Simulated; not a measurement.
# SiRh (Pm-3m): Grüneisen parameters, part 2 of 2

Does SiRh (Pm-3m) expand much on heating, by its phonons?

DFT PBEsol, scalar-relativistic, plane waves, PAW; PAW set soft_1.

So far, highest frequency on the path or at a solved wavevector (cm⁻¹): step 2 (phonons on a q mesh) 355; step 4 (phonons at the other volume, volume ratio 0.97) 376.

## Step 5: Relaxing at another volume, volume ratio 1.03

The volume is scaled by 1.03 and held; symmetry leaves nothing to relax, so this is a single point. The modes can then be followed against volume.

Input file input.yaml:

```yaml
crystal:
  lattice:
    - [2.9764333557, 0.0, 0.0]
    - [0.0, 2.9764333557, 0.0]
    - [0.0, 0.0, 2.9764333557]
  atoms:
    - { symbol: Si, position: [0.5, 0.5, 0.5] }
    - { symbol: Rh, position: [0.0, 0.0, 0.0] }
kpoints:
  mp_grid: { grid: [16, 16, 16] }
hamiltonian:
  xc: pbesol
  pseudopotentials: { kind: paw, paw: { folder: soft_1 }, xc_functional: pbe }
scf:
  occupations: { method: methfessel_paxton, width: 0.2 }
output:
  forces: true
  stress: true
  eigenvalues: true
```

Started as:

```
dft run input.yaml --threads 4 --pin off --max-ram 10240MiB --backend cpu --events-out ev --progress --plain --runs-dir out
```

Numbers of over 12 decimals in the logs are rounded to 6 here.

Log:

```text
[...]
Crystal: 2 atoms, lattice volume = 26.369 Å³
Basis set: ecut = 420 eV, 485 PW (Γ), exchange–correlation on 40×40×40 points (8 copies of the dense FFT grid, shifted against one another)
Bands: 15, of which v1, the nominal top of the filled ones, is band 11 counted from 1 (10 counted from 0)
Symmetry: 48 space group operations
[...]
k-points: 165 of 4096
[...]
--- Band table (eV; the first three rows and the last of 165) ---
  k-point 0: bands = [... 7 lower, 16.1758, 16.1758, 16.1758, 20.2854, 20.2854, 20.2854, 26.5855, 26.5855]
  k-point 1: bands = [... 7 lower, 16.0617, 16.0617, 16.1848, 19.9565, 20.4562, 20.4562, 26.4560, 26.8149]
  k-point 2: bands = [... 7 lower, 15.7730, 15.7730, 16.2105, 19.2163, 20.9164, 20.9164, 26.0983, 27.1214]
  k-point 164: bands = [... 7 lower, 14.5312, 17.5402, 17.5402, 20.2875, 20.2875, 20.2875, 22.8814, 22.8814]
[key lines of the parts left out:]
SCF converged after 7 iterations
Free energy (F): -6961.498178 eV
Fermi energy:    18.049792 eV
P = ⅓ Tr σ = -6.4815 GPa (-64.815 kbar)
```

Wall time 1.2 s (4 threads of Arm Neoverse V1, shared host); peak memory 0.34 GiB; 3.8 s of CPU time.

Numbers from this step:

| Item | Value |
| --- | --- |
| pressure | -6.481 GPa |
| volume per atom | 13.18 Å³ |

The run ends at a pressure of -6.48 GPa.

## Step 6: Phonons at the other volume, volume ratio 1.03

The phonons are repeated at this volume on the same k and q meshes.

Changes to input.yaml since step 5:

```diff
@@ -16,4 +16,11 @@
 output:
-  forces: true
-  stress: true
   eigenvalues: true
+phonons:
+  method: dfpt
+  qmesh: [4, 4, 4]
+  temperatures: { t_max: 1000, t_step: 50 }
+  qpath:
+    path:
+      - [[0.0, 0.0, 0.0], [0.0, 0.5, 0.0], [0.5, 0.5, 0.0], [0.0, 0.0, 0.0], [0.5, 0.5, 0.5], [0.0, 0.5, 0.0]]
+      - [[0.5, 0.5, 0.5], [0.5, 0.5, 0.0]]
+    npoints: 10
```

Log:

```text
[...]
Crystal: 2 atoms, lattice volume = 26.369 Å³
Basis set: ecut = 420 eV, 485 PW (Γ), exchange–correlation on 40×40×40 points (8 copies of the dense FFT grid, shifted against one another)
Bands: 15, of which v1, the nominal top of the filled ones, is band 11 counted from 1 (10 counted from 0)
Symmetry: 48 space group operations
k-points: 165 of 4096
[...]
k-point 164: bands = [... 7 lower, 14.5312, 17.5402, 17.5402, 20.2875, 20.2875, 20.2875, 22.8814, 22.8814]
[...]
ASR residual: 4.278e-5 → 0.000e0 eV/Å²; symmetrization residual: 1.066e-6 eV/Å²
  ASR residual per site (eV/Å²): 4.28e-5 2.75e-5
  Γ frequencies (cm⁻¹): 0.00 0.00 0.00 170.46 170.46 170.46
--- Phonons (arbitrary-q DFPT): 10 irreducible q on the 4×4×4 mesh ---
[...]
interpolated dispersion: 62 rows × 6 modes
[...]
[key lines of the parts left out:]
SCF converged after 8 iterations
Free energy (F): -6961.498178 eV
Fermi energy:    18.049791 eV
```

Elapsed: 5.3 min, on 4 threads; peak memory 2.2 GiB; 20 min of CPU time.

Numbers from this step:

```
sum-rule residual before enforcement                    : 4.28e-5 eV/Å²
lowest frequency on the path                            : -116.9 cm⁻¹
highest frequency on the path or at a solved wavevector : 335 cm⁻¹
highest optical mode at the zone centre (no LO-TO term) : 170.5 cm⁻¹
lowest optical zone-centre mode                         : 170.5 cm⁻¹
lowest mode on the q mesh (acoustic modes at Γ apart)   : -116.9 cm⁻¹
```

Frequencies (cm⁻¹) solved at each irreducible wavevector; negative means imaginary. Frequencies by wavevector, by row:

```tsv
q in reciprocal lattice units	star	mode 1	mode 2	mode 3	mode 4	mode 5	mode 6
0 0 0	1	0	0	0	170.5	170.5	170.5
0 0 0.25	6	-42.2	52.9	52.9	195.8	195.8	247.4
0 0 -0.5	3	44.8	44.8	98.8	224.5	224.5	335
0 0.25 0.25	12	-88.9	-39.1	67	193.1	204.1	280
0 0.25 -0.5	12	-49.2	58.7	108.8	192.7	229.4	285.2
0 -0.5 -0.5	3	72.5	77.8	77.8	160.7	217.5	217.5
0.25 0.25 0.25	8	-116.9	-116.9	-28.5	222.4	222.4	249.3
0.25 0.25 -0.5	12	-92.6	60.6	115.7	198.4	242.5	266.6
0.25 -0.5 -0.5	6	46.9	84.1	84.1	215.4	244.9	244.9
-0.5 -0.5 -0.5	1	100.5	100.5	100.5	266	266	266
```

The highest optical mode at the zone centre (no LO-TO term) is 170.5 cm⁻¹, -24.8 cm⁻¹ against the base run.

## Step 7: Grüneisen parameters

The Grüneisen parameter of a mode is minus the logarithmic change of its frequency with volume, −d ln ω / d ln V; weighted by heat capacity it gives the expansion.

This step gave:

```
bulk modulus : 236.4 GPa
```

The phonon branches at the labelled points (cm⁻¹):

```tsv
point	branch 1	branch 2	branch 3	branch 4	branch 5	branch 6
Γ	0	0	0	195	195	195
X	58	58	112	244	244	355
M	79	79	83	184	245	245
Γ	0	0	0	195	195	195
R	115	115	115	285	285	285
X	58	58	112	244	244	355
jump to R	115	115	115	285	285	285
M	79	79	83	184	245	245
```

The same for volume x 0.97:

```tsv
point	branch 1	branch 2	branch 3	branch 4	branch 5	branch 6
Γ	0	0	0	220	220	220
X	70	70	127	263	263	376
M	80	80	93	206	273	273
Γ	0	0	0	220	220	220
R	130	130	130	304	304	304
X	70	70	127	263	263	376
R	130	130	130	304	304	304
M	80	80	93	206	273	273
```

The same for volume x 1.03:

```tsv
point	branch 1	branch 2	branch 3	branch 4	branch 5	branch 6
Γ	0	0	0	170	170	170
X	45	45	99	224	224	335
M	72	78	78	161	218	218
Γ	0	0	0	170	170	170
R	100	100	100	266	266	266
X	45	45	99	224	224	335
R	100	100	100	266	266	266
M	72	78	78	161	218	218
```

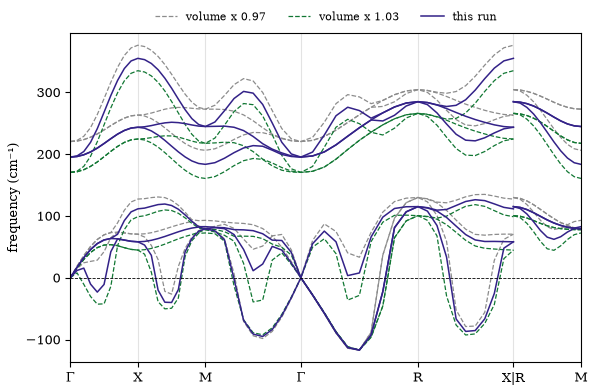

Phonon branches along the path; dashed: volume x 0.97 and volume x 1.03.

## Step 8: Outcome

| Quantity | Value |
| --- | --- |
| bulk modulus | 236 GPa |

**Reading.** No expansion is given, because modes are imaginary at one volume or more. The highest optical mode at Γ goes from 220 to 170 cm⁻¹ as the cell grows, a Grüneisen parameter of 4.28. Branches are matched by rank, so values near crossings are rough. With no gap, or one that is small against the smearing, the frequencies hang on the k mesh and the smearing, most of all near Kohn anomalies. The phonon runs are without spin polarisation, although the cell has an odd electron count. The PAW files were made for PBE and serve the other functionals too.

[Logs are printed without paths, hosts, clocks, repeated set-up lines and the standing remarks that a program may print on its own settings, such as how far it seeks lower states.]

[Hosts, paths, dates, database ids (printed as entryN), source tags and the programs' standing remarks are cut or masked in the printed files.]
